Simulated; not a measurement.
**Magnetic state of NiAgO2 from several starts**

Does NiAgO2 prefer parallel or opposed moments?

Method: PBE with U = 6 eV on Ni d; plane-wave spin-polarised DFT, collinear, default PAW files, self-consistent single point.

## 1. The structure

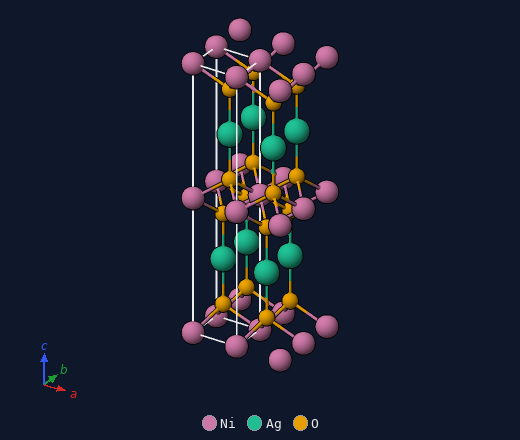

The cell as given, slightly off an axis (nickel pink, silver teal, oxygen orange). 2×2×1 cells are drawn. Bonds to atoms that aren't drawn are left out. Some periodic images of atoms are drawn too.

## 2. Order 1, typed as ferro ++

A self-consistent run from these starting moments shows which magnetic state they lead to.

All moments start parallel, the simplest order.

Contents of input.yaml:

```yaml
crystal:
  lattice:
    - [2.9991629743, 0.0, 0.0]
    - [-1.4995814871, 2.5973513258, 0.0]
    - [0.0, 0.0, 12.315127]
  atoms:
    - { symbol: Ni, position: [0.0, 0.0, 0.5], spin: 2.0 }
    - { symbol: Ni, position: [0.0, 0.0, 0.0], spin: 2.0 }
    - { symbol: Ag, position: [0.66666667, 0.33333333, 0.75] }
    - { symbol: Ag, position: [0.33333333, 0.66666667, 0.25] }
    - { symbol: O, position: [0.33333333, 0.66666667, 0.418062] }
    - { symbol: O, position: [0.66666667, 0.33333333, 0.918062] }
    - { symbol: O, position: [0.66666667, 0.33333333, 0.581938] }
    - { symbol: O, position: [0.33333333, 0.66666667, 0.081938] }
magnetization:
  spin_polarized: true
kpoints:
  mp_grid: { grid: [10, 10, 2] }
hamiltonian:
  xc: pbe
  hubbard:
    sites: [{ species: Ni, l: d, u_eff: 6.0 }]
    projectors: ortho-atomic
scf:
  occupations: { method: fermi_dirac, width: 0.02 }
checkpoint:
  write: ground.run
  compress: false
  write_wavefunctions: false
  write_every: 100000
```

Launch:

```sh
$ dft run input.yaml --threads 4 --pin off --max-ram 8192MiB --backend cpu --events-out ev --progress --plain --runs-dir out
```

Numbers of over 12 decimals in the logs are rounded to 6 here.

The log of the run:

```text
Engine: dft, aarch64-unknown-linux-gnu
Pseudopotentials: kind: paw
Pseudopotential: Ni, paw, valence charge 18, recommended cutoff 420 eV (normal), Ni.paw
Pseudopotential: Ag, paw, valence charge 19, recommended cutoff 420 eV (normal), Ag.paw
Pseudopotential: O, paw, valence charge 6, recommended cutoff 420 eV (normal), O.paw
Functional definition: PBE
  parameter kappa = 0.804
  parameter beta = 0.066725
  exchange = pbe_x(kappa = kappa, mu = beta*pi^2/3)
  correlation = pbe_c(beta = beta)
Crystal: 8 atoms, lattice volume = 95.933 Å³
Basis set: ecut = 420 eV, 1817 PW (Γ)
Bands: 62, of which v1, the nominal top of the filled ones, is band 49 counted from 1 (48 counted from 0)
Symmetry: 24 space group operations
Space group: P63/mmc (ITA 194), of the structure as read, at distance tolerance 4.6e-5 Å
Magnetic group: BNS 194.263 (UNI 1493), of the structure as read, at distance tolerance 4.6e-5 Å
k-points: 28 of 200
Non-local potential: Ni, projectors of the file, l = 0: 3, l = 1: 2, l = 2: 3, l = 3: 1
Non-local potential: Ag, projectors of the file, l = 0: 3, l = 1: 2, l = 2: 2, l = 3: 1
Non-local potential: O, projectors of the file, l = 0: 2, l = 1: 2, l = 2: 1
PAW form: soft (Blöchl's): semilocal exchange-correlation on the pseudo side does not see the compensation charge
PAW one-centre angular grid: Ni, 590 points (default); XC on 64 Gauss nodes
PAW one-centre angular grid: Ag, 590 points (default); XC on 64 Gauss nodes
PAW one-centre angular grid: O, 110 points (default); XC on 64 Gauss nodes
Initial density: superposition of atomic densities (chi_scale 0.1, normalization cell, long waves kept (reshape's long-wave potential 0.63 eV rms))
Starting moments: Σ|m| = 4 μB on 2 of 8 sites
Initial wavefunctions: pseudopotential atomic-orbital guess
Functional: x = pbe(κ = 0.804, μ = 0.219515), c = pbe(β = 0.066725)
SCF iter   1: F=—  HF=-29122.765018 eV  |F-HF|=—  |Δ(HF+E_count)|=         —  Δρ=2.14e-1 (↑6.29e-2 ↓2.14e-1)  dr2=5.16e1  dr2_m=7.26e0  M=1.593 μB ∫|m|=1.625 μB  β_m=0.30  ethr=3.10e-3  ⟨swp⟩=5.9  Hψ=11639  notcnv=0  defer=12
preconditioner: auto → Kerker (q_TF=auto, 2.738 Å⁻¹)  [metal: Δε(μ)=0.021 eV  Ē_g=12.866 eV  σ=0.020 eV  W_gap=0.24  n_scr=40 (ndim 8)  ℏωp=30.8 eV  f_vac=0.002  D(μ)=5.04/eV (n_scr^D=54)]
spin=Collinear: Kerker preconditioning applied to the charge; magnetization (m = ρ↑ − ρ↓) channel mixes plain (no charge-response kernel on spin).
SCF iter   2: F=—  HF=-29118.114165 eV  |F-HF|=—  |Δ(HF+E_count)|=    4.65e0  Δρ=5.04e-2 (↑5.04e-2 ↓4.66e-2)  dr2=3.64e0  dr2_m=4.59e-1  M=2.337 μB ∫|m|=2.602 μB  β_m=0.30  ethr=3.10e-3  ⟨swp⟩=3.1  Hψ=7549  notcnv=0  defer=375
SCF iter   3: F=—  HF=-29118.876699 eV  |F-HF|=—  |Δ(HF+E_count)|=   7.63e-1  Δρ=3.68e-2 (↑2.37e-2 ↓3.68e-2)  dr2=1.13e0  dr2_m=3.89e-1  M=2.000 μB ∫|m|=2.570 μB  β_m=0.30  ethr=3.10e-3  ⟨swp⟩=2.4  Hψ=5478  notcnv=0  defer=363
SCF iter   4: F=—  HF=-29119.581809 eV  |F-HF|=—  |Δ(HF+E_count)|=   7.05e-1  Δρ=2.05e-2 (↑1.06e-2 ↓2.05e-2)  dr2=3.53e-1  dr2_m=1.51e-1  M=2.000 μB ∫|m|=2.806 μB  β_m=1.00  ethr=1.15e-3  ⟨swp⟩=2.5  Hψ=5503  notcnv=0  defer=363
SCF iter   5: F=—  HF=-29120.078585 eV  |F-HF|=—  |Δ(HF+E_count)|=   4.97e-1  Δρ=1.60e-2 (↑5.78e-3 ↓1.60e-2)  dr2=5.84e-1  dr2_m=3.42e-2  M=2.000 μB ∫|m|=3.090 μB  β_m=1.00  ethr=3.60e-4  ⟨swp⟩=2.3  Hψ=6188  notcnv=0  defer=366
SCF iter   6: F=—  HF=-29120.346695 eV  |F-HF|=—  |Δ(HF+E_count)|=   2.68e-1  Δρ=6.92e-3 (↑6.92e-3 ↓6.70e-3)  dr2=1.34e-1  dr2_m=1.37e-2  M=2.000 μB ∫|m|=3.265 μB  β_m=1.00  ethr=3.60e-4  ⟨swp⟩=2.4  Hψ=5025  notcnv=0  defer=360
SCF iter   7: F=—  HF=-29120.499142 eV  |F-HF|=—  |Δ(HF+E_count)|=   1.52e-1  Δρ=1.15e-2 (↑1.15e-2 ↓9.42e-3)  dr2=2.90e-1  dr2_m=2.83e-3  M=2.000 μB ∫|m|=3.308 μB  β_m=1.00  ethr=1.37e-4  ⟨swp⟩=2.8  Hψ=6018  notcnv=0  defer=356
SCF iter   8: F=—  HF=-29120.575483 eV  |F-HF|=—  |Δ(HF+E_count)|=   7.63e-2  Δρ=6.35e-3 (↑6.35e-3 ↓1.90e-3)  dr2=2.27e-2  dr2_m=1.01e-2  M=2.000 μB ∫|m|=3.440 μB  β_m=1.00  ethr=1.37e-4  ⟨swp⟩=2.3  Hψ=4026  notcnv=0  defer=355
SCF iter   9: F=—  HF=-29120.641798 eV  |F-HF|=—  |Δ(HF+E_count)|=   6.63e-2  Δρ=4.50e-3 (↑1.21e-3 ↓4.50e-3)  dr2=1.94e-2  dr2_m=4.55e-3  M=2.000 μB ∫|m|=3.548 μB  β_m=1.00  ethr=2.31e-5  ⟨swp⟩=2.3  Hψ=5059  notcnv=0  defer=355
SCF iter  10: F=—  HF=-29120.685242 eV  |F-HF|=—  |Δ(HF+E_count)|=   4.34e-2  Δρ=3.66e-3 (↑5.80e-4 ↓3.66e-3)  dr2=1.07e-2  dr2_m=2.74e-3  M=2.000 μB ∫|m|=3.634 μB  β_m=0.30  ethr=1.98e-5  ⟨swp⟩=2.0  Hψ=4867  notcnv=0  defer=355
[...]
spin-set hold released at iteration 10 (site moments contracting): the magnetisation degrees of freedom join the quasi-Newton model from the next iteration; the mixer history was flushed
[...]
SCF iter  15: F=—  HF=-29120.778983 eV  |F-HF|=—  |Δ(HF+E_count)|=   5.71e-5  Δρ=2.13e-4 (↑2.13e-4 ↓1.86e-4)  dr2=1.14e-4  dr2_m=4.50e-6  M=2.000 μB ∫|m|=3.967 μB  β_m=0.77  ethr=3.31e-7  ⟨swp⟩=2.1  Hψ=5137  notcnv=0  defer=345
SCF iter  16: F=—  HF=-29120.778974 eV  |F-HF|=—  |Δ(HF+E_count)|=   8.98e-6  Δρ=8.13e-5 (↑4.65e-5 ↓8.13e-5)  dr2=1.05e-5  dr2_m=1.26e-6  M=2.000 μB ∫|m|=3.969 μB  β_m=0.88  ethr=1.17e-7  ⟨swp⟩=2.3  Hψ=4794  notcnv=0  defer=345
SCF iter  17: F=—  HF=-29120.778982 eV  |F-HF|=—  |Δ(HF+E_count)|=   7.98e-6  Δρ=6.51e-5 (↑6.51e-5 ↓5.46e-5)  dr2=1.10e-5  dr2_m=7.20e-7  M=2.000 μB ∫|m|=3.970 μB  β_m=0.94  ethr=1.07e-8  ⟨swp⟩=2.2  Hψ=4996  notcnv=0  defer=345
SCF iter  18: F=—  HF=-29120.778984 eV  |F-HF|=—  |Δ(HF+E_count)|=   1.91e-6  Δρ=2.41e-5 (↑1.23e-5 ↓2.41e-5)  dr2=6.17e-7  dr2_m=1.11e-7  M=2.000 μB ∫|m|=3.970 μB  β_m=0.90  ethr=1.07e-8  ⟨swp⟩=2.1  Hψ=4514  notcnv=0  defer=345
SCF iter  19: F=—  HF=-29120.778985 eV  |F-HF|=—  |Δ(HF+E_count)|=   1.41e-7  Δρ=1.37e-5 (↑1.37e-5 ↓1.17e-5)  dr2=3.06e-7  dr2_m=3.22e-8  M=2.000 μB ∫|m|=3.969 μB  β_m=0.95  ethr=6.30e-10  ⟨swp⟩=2.1  Hψ=5799  notcnv=0  defer=345
iter 20 met the thresholds in force, and the SCF goes on: an eigenvalue changes by 0.73 meV, over its tolerance of 0.50 meV (output.eigenvalues, Limitations)
SCF iter  20: F=-29120.778985 eV  HF=-29120.778985 eV  |F-HF|=1.92e-8  |Δ(HF+E_count)|=   2.51e-8  Δρ=3.46e-6 (↑3.07e-6 ↓3.46e-6)  dr2=3.50e-8  dr2_m=3.71e-9  M=2.000 μB ∫|m|=3.969 μB  β_m=0.97  ethr=1.02e-10  ⟨swp⟩=1.9  Hψ=9224  notcnv=0
SCF iter  21: F=-29120.778985 eV  HF=-29120.778985 eV  |F-HF|=6.44e-10  |Δ(HF+E_count)|=   9.45e-9  Δρ=8.76e-7 (↑6.44e-7 ↓8.76e-7)  dr2=2.14e-9  dr2_m=1.67e-10  M=2.000 μB ∫|m|=3.969 μB  ethr=3.58e-11  ⟨swp⟩=1.5  Hψ=8796  notcnv=0
SCF 1 converged in 21 iterations: F = -29120.778985 eV  dr2 = 2.14e-9
  greatest PAW one-centre occupation: 1.001 electrons in one spin orbital (limit 2), on the Ni atom at site 1 (counted from 0), in its partial waves of l = 1
Symmetry: 8 space group operations
k-points: 62 of 200
Initial density: read from a saved state, or passed on in memory by an earlier SCF of this step, an earlier step, the calling program or the single point that the run made first
Starting moments: Σ|m| = 4 μB on 2 of 8 sites; this step starts from the density that it was given
Initial wavefunctions: those read from a saved state, or passed on in memory by an earlier step or the calling program
iter 1 solved again at ethr=2.18e-12 eV; its pass at ethr=1.02e-6 eV (dr2=2.14e-9 eV) is discarded
SCF iter   1: F=—  HF=-29120.778985 eV  |F-HF|=—  |Δ(HF+E_count)|=         —  Δρ=8.74e-7 (↑6.43e-7 ↓8.74e-7)  dr2=2.14e-9  dr2_m=1.67e-10  M=2.000 μB ∫|m|=3.969 μB  ethr=2.18e-12  ⟨swp⟩=1.0  Hψ=34224  notcnv=0
preconditioner: auto → Kerker (q_TF=auto, 2.738 Å⁻¹)  [metal: Δε(μ)=0.011 eV  Ē_g=12.964 eV  σ=0.020 eV  W_gap=0.13  n_scr=40 (ndim 8)  ℏωp=30.8 eV  f_vac=0.027  D(μ)=5.77/eV (n_scr^D=66)]
spin=Collinear: Kerker preconditioning applied to the charge; magnetization (m = ρ↑ − ρ↓) channel mixes plain (no charge-response kernel on spin).
an SCF along what the orbitals of the run's state read of its open shells (or to have them read: on a GPU, or by another smearing), with 16 of the crystal's symmetry operations given up (62 k-points in place of 28), reached no lower state that the run goes on to. This is no proof of a minimum
SCF converged after 21 iterations
an eigenvalue changed by more than its tolerance at an iteration that met the thresholds in force, so the SCF went on 1 time: the last check found none over its tolerance
Magnetization: 2.0000 μB (50.0000 up, 48.0000 down)
Absolute magnetization: 3.9673 μB (∫|ρ↑−ρ↓|, with the PAW one-centre terms)
Spin contamination: 0.8930 ħ² per cell (⟨S²⟩ above its minimum at these occupations)
Per-site moments (μB) at R_I (Å): [(1.407747, 0.826706), (1.407747, 0.826706), (-0.110321, 0.853753), (-0.110321, 0.853753), (-0.168398, 0.826706), (-0.168398, 0.826706), (-0.168398, 0.826706), (-0.168398, 0.826706)]
Free energy (F): -29120.778985 eV
Harris-Foulkes:  -29120.778985 eV  (|F-HF|=6.44e-10)
Internal energy: -29120.772137 eV  (E = F + TS)
E sigma→0 (E₀):  -29120.775561 eV
Entropy (-TS):   -0.006847 eV (-0.856 meV/atom)
Fermi energy:    11.308405 eV
--- Per-component energies (eV) ---
  E_band       = -1450.998561
  E_kinetic    = 2295.072234
  E_local      = -14858.708330  (includes V_loc(G=0)·N_el)
  E_nonlocal   = 1626.924178
  E_hartree    = 6291.968356
  E_xc         = -826.573514
  E_vxc        = -1054.555882  (∫ρ·V_xc dr)
  E_hubbard    = 2.990257  (on-site DFT+U / exact-exchange correction)
  E_vhub       = -43.603568  (the Hubbard potential's part of the band-sum identity)
  E_paw        = -11688.125712  (= ΣΔE_a)
  E_vpaw       = -2000.073086  (= ΣTr[D̂ρ^β])
  E_aug_tail   = 0.011725  (compensation charges beyond the density's cutoff)
  E_ewald      = -11964.331331
  E_smearing   = -0.006847  (= −TS)
  E_closure    = -0.000000  (closes the sum)
  Σ components = -29120.778985   (vs F -29120.778985, Δ=0.00e0)
Occupation matrices written to <dir>
```

Wall time 27 s (4 threads of Arm Neoverse V1, shared host); peak memory 1.5 GiB; 1.7 min of CPU time.

Site moment by atom:

```
atom  site moment (μB)
 Ni1              1.41
 Ni2              1.41
 Ag3             -0.11
 Ag4             -0.11
  O5             -0.17
  O6             -0.17
  O7             -0.17
  O8             -0.17
```

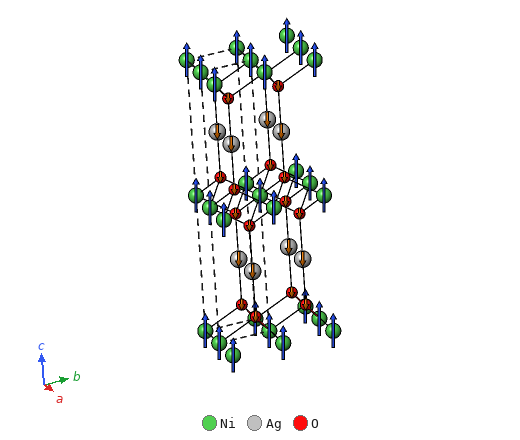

Site moment as arrows, the longest 1.41 μB. Up and down stand for the sign. Arrows give size and sign along the axis of quantisation, drawn up and down the page. Each arrow also spans its atom, so small moments look longer than they are. The two directions have two colours. Bonds to atoms that aren't drawn are left out. 2×2×1 cells are drawn. Some periodic images of atoms are drawn too.

The run ends ferromagnetic, with moments up to 1.41 μB.

## 3. Order 2, typed as antiferro q=(0,1/2,0) +−+−

Wavevectors q are in fractions of the reciprocal vectors of the first cell as typed.

Opposed moments come next; the k mesh has the same density, so that energies compare.

The shells start from the occupation matrices of the lowest run so far, in the hope that the orders share one orbital state.

This order needs a doubled cell of 16 atoms.

Contents of input.yaml:

```yaml
crystal:
  lattice:
    - [2.9991629743, 0.0, 0.0]
    - [-2.9991629742, 5.1947026516, 0.0]
    - [0.0, 0.0, 12.315127]
  atoms:
    - { symbol: Ni, position: [0.0, 0.0, 0.5], spin: 2.0 }
    - { symbol: Ni, position: [0.0, 0.5, 0.5], spin: -2.0 }
    - { symbol: Ni, position: [0.0, 0.0, 0.0], spin: 2.0 }
    - { symbol: Ni, position: [0.0, 0.5, 0.0], spin: -2.0 }
    - { symbol: Ag, position: [0.66666667, 0.166666665, 0.75] }
    - { symbol: Ag, position: [0.66666667, 0.666666665, 0.75] }
    - { symbol: Ag, position: [0.33333333, 0.333333335, 0.25] }
    - { symbol: Ag, position: [0.33333333, 0.833333335, 0.25] }
    - { symbol: O, position: [0.33333333, 0.333333335, 0.418062] }
    - { symbol: O, position: [0.33333333, 0.833333335, 0.418062] }
    - { symbol: O, position: [0.66666667, 0.166666665, 0.918062] }
    - { symbol: O, position: [0.66666667, 0.666666665, 0.918062] }
    - { symbol: O, position: [0.66666667, 0.166666665, 0.581938] }
    - { symbol: O, position: [0.66666667, 0.666666665, 0.581938] }
    - { symbol: O, position: [0.33333333, 0.333333335, 0.081938] }
    - { symbol: O, position: [0.33333333, 0.833333335, 0.081938] }
magnetization:
  spin_polarized: true
kpoints:
  mp_grid: { grid: [10, 5, 2] }
hamiltonian:
  xc: pbe
  hubbard:
    occupation_matrices:
      a0_more:
        matrix:
          - [0.996, 0.0, 0.0, 0.0, 0.0]
          - [0.0, 0.9543, 0.0, 0.0, 0.0328]
          - [0.0, 0.0, 0.9543, 0.0328, 0.0]
          - [0.0, 0.0, 0.0328, 0.9683, 0.0]
          - [0.0, 0.0328, 0.0, 0.0, 0.9683]
      a0_less:
        matrix:
          - [0.9957, 0.0, 0.0, 0.0, 0.0]
          - [0.0, 0.5005, 0.0, 0.0, 0.3753]
          - [0.0, 0.0, 0.5005, 0.3753, 0.0]
          - [0.0, 0.0, 0.3753, 0.713, 0.0]
          - [0.0, 0.3753, 0.0, 0.0, 0.713]
      a1_more:
        matrix:
          - [0.996, 0.0, 0.0, 0.0, 0.0]
          - [0.0, 0.9543, 0.0, 0.0, -0.0328]
          - [0.0, 0.0, 0.9543, -0.0328, 0.0]
          - [0.0, 0.0, -0.0328, 0.9683, 0.0]
          - [0.0, -0.0328, 0.0, 0.0, 0.9683]
      a1_less:
        matrix:
          - [0.9957, 0.0, 0.0, 0.0, 0.0]
          - [0.0, 0.5005, 0.0, 0.0, -0.3753]
          - [0.0, 0.0, 0.5005, -0.3753, 0.0]
          - [0.0, 0.0, -0.3753, 0.713, 0.0]
          - [0.0, -0.3753, 0.0, 0.0, 0.713]
    sites:
      - { site: 0, l: d, u_eff: 6.0, starting_ns: [{ spin: up, occupation_matrix: a0_more }, { spin: down, occupation_matrix: a0_less }] }
      - { site: 1, l: d, u_eff: 6.0, starting_ns: [{ spin: up, occupation_matrix: a0_less }, { spin: down, occupation_matrix: a0_more }] }
      - { site: 2, l: d, u_eff: 6.0, starting_ns: [{ spin: up, occupation_matrix: a1_more }, { spin: down, occupation_matrix: a1_less }] }
      - { site: 3, l: d, u_eff: 6.0, starting_ns: [{ spin: up, occupation_matrix: a1_less }, { spin: down, occupation_matrix: a1_more }] }
    projectors: ortho-atomic
scf:
  occupations: { method: fermi_dirac, width: 0.02 }
  lower_state_search: "off"
checkpoint:
  write: ground.run
  compress: false
  write_wavefunctions: false
  write_every: 100000
```

The log of the run:

```text
[...]
Crystal: 16 atoms, lattice volume = 191.867 Å³
Basis set: ecut = 420 eV, 3695 PW (Γ)
Bands: 123, of which v1, the nominal top of the filled ones, is band 98 counted from 1 (97 counted from 0)
Symmetry: 8 space group operations
[...]
k-points: 36 of 100
[...]
Starting moments: Σ|m| = 8 μB on 4 of 16 sites
Starting magnetic order: antiferromagnet; a translation exchanges its spin sublattices: spin-degenerate at every k-point
[...]
the translation (0, 0.5, 0) carries every atom to within crystal.symmetry.tolerance of an atom of its element with the starting moment reversed, but both spin channels are solved: the dense FFT box has an odd point count along it
SCF iter   1: F=—  HF=-58246.958948 eV  |F-HF|=—  |Δ(HF+E_count)|=         —  Δρ=1.09e-1 (↑1.09e-1 ↓1.09e-1)  dr2=5.21e1  dr2_m=5.50e0  M=-0.000 μB ∫|m|=4.688 μB  β_m=0.30  ethr=3.10e-3  ⟨swp⟩=5.2  Hψ=28228  notcnv=0  defer=193
[...]
SCF iter  16: F=-58241.380908 eV  HF=-58241.380908 eV  |F-HF|=6.51e-8  |Δ(HF+E_count)|=   6.64e-7  Δρ=5.86e-6 (↑5.55e-6 ↓5.86e-6)  dr2=9.57e-8  dr2_m=1.37e-8  M=0.000 μB ∫|m|=7.054 μB  ethr=5.10e-11  ⟨swp⟩=2.0  Hψ=24673  notcnv=0
SCF 1 converged in 16 iterations: F = -58241.380908 eV  dr2 = 9.57e-8
[...]
SCF converged after 16 iterations
Magnetization: 0.0001 μB (98.0000 up, 98.0000 down)
Absolute magnetization: 7.0923 μB (∫|ρ↑−ρ↓|, with the PAW one-centre terms)
[...]
Per-site moments (μB) at R_I (Å): [(1.416273, 0.826706), (-1.416267, 0.826706), (1.416273, 0.826706), (-1.416267, 0.826706), (-0.022092, 0.853753), (0.022088, 0.853753), (0.022088, 0.853753), (-0.022092, 0.853753), (0.047873, 0.826706), (-0.047858, 0.826706), (-0.047858, 0.826706), (0.047873, 0.826706), (-0.047858, 0.826706), (0.047873, 0.826706), (0.047873, 0.826706), (-0.047858, 0.826706)]
Free energy (F): -58241.380908 eV
[...]
Internal energy: -58241.376276 eV  (E = F + TS)
E sigma→0 (E₀):  -58241.378592 eV
Entropy (-TS):   -0.004632 eV (-0.290 meV/atom)
Fermi energy:    11.241662 eV
[...]
--- Specified on-site occupations, and those of the state reported ---
  electrons in the specified blocks: 33.0556 specified, 33.0717 found
  site 2 (l=d) ↓: largest change of an orbital's occupation 0.0097; electrons 3.4227 specified, 3.4224 found; spectral distance 0.0095
[...]
site 1 (l=d) ↑: largest change of an orbital's occupation 0.0097; electrons 3.4227 specified, 3.4224 found; spectral distance 0.0095
[...]
Occupation matrices written to <dir>
```

Wall time 43 s (4 threads); peak memory 1.8 GiB.

Site moment by atom:

```
atom  site moment (μB)
 Ni1              1.42
 Ni2             -1.42
 Ni3              1.42
 Ni4             -1.42
 Ag5             -0.02
 Ag6              0.02
 Ag7              0.02
 Ag8             -0.02
  O9              0.05
 O10             -0.05
 O11             -0.05
 O12              0.05
 O13             -0.05
 O14              0.05
 O15              0.05
 O16             -0.05
```

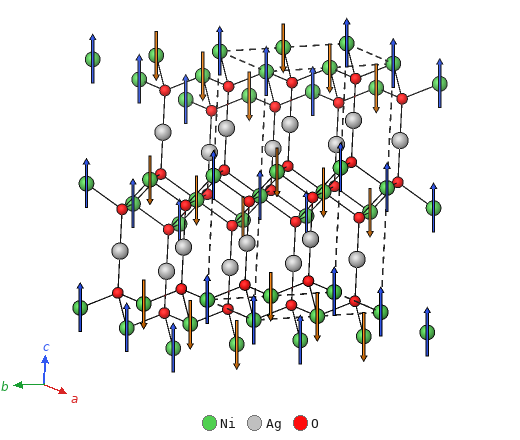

Site moment as arrows, the longest 1.42 μB. Up and down stand for the sign. Arrows give size and sign along the axis of quantisation, drawn up and down the page. The two directions have two colours. Bonds to atoms that aren't drawn are left out. 2×2×1 cells are drawn. Some periodic images of atoms are drawn too.

The run ends antiferromagnetic, with moments up to 1.42 μB, 11.1 meV an atom above the first run in free energy.

[end of part 1 of 2]

[Logs and program files are shortened in this print: banners, set-up blocks, solver, clock and traceback lines can be left out without a mark of their own.]

[Logs are printed without paths, hosts, clocks, repeated set-up lines and the standing remarks that a program may print on its own settings, such as how far it seeks lower states.]

[Hosts, paths, dates, database ids (printed as entryN), source tags and the programs' standing remarks are cut or masked in the printed files.]

[Where a cell is said to come from a database of computed structures, the database is the Materials Project.]
